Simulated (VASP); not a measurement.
# The band structure of MgI₂, by element

Two layers of MgI₂; a = 4.140 Å in the plane. A PBE calculation by VASP (a plane-wave cutoff of 300 eV and 9 × 9 × 1 k-points). The size of the dots shows how much of each state lies on each element, as shares of the weight projected on atoms.

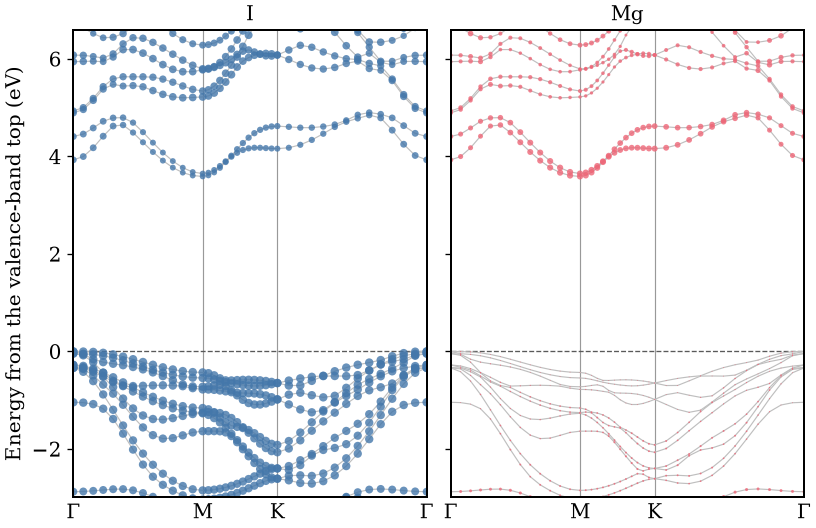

At the valence-band top, at Γ, 98 % of the weight lies on I and 2 % on Mg. At the conduction-band bottom, at M, 53 % of the weight lies on Mg and 47 % on I. On the lines shown, the highest filled state is at Γ, the lowest empty one at M. That makes an indirect gap of 3.59 eV. Vertical transitions start at 3.93 eV, at Γ. Gaps from PBE tend to fall short of measured ones, often by a third or more. Spin–orbit coupling is left out.

Cost of the run (VASP, SCF, bands and DOS, PBE+D3(BJ), MgI2, 6 atoms, k-mesh 9×9×1, cutoff 300 eV): 30 s of wall time on 2 MPI ranks of Intel Xeon 6975P-C (Granite Rapids), shared host.
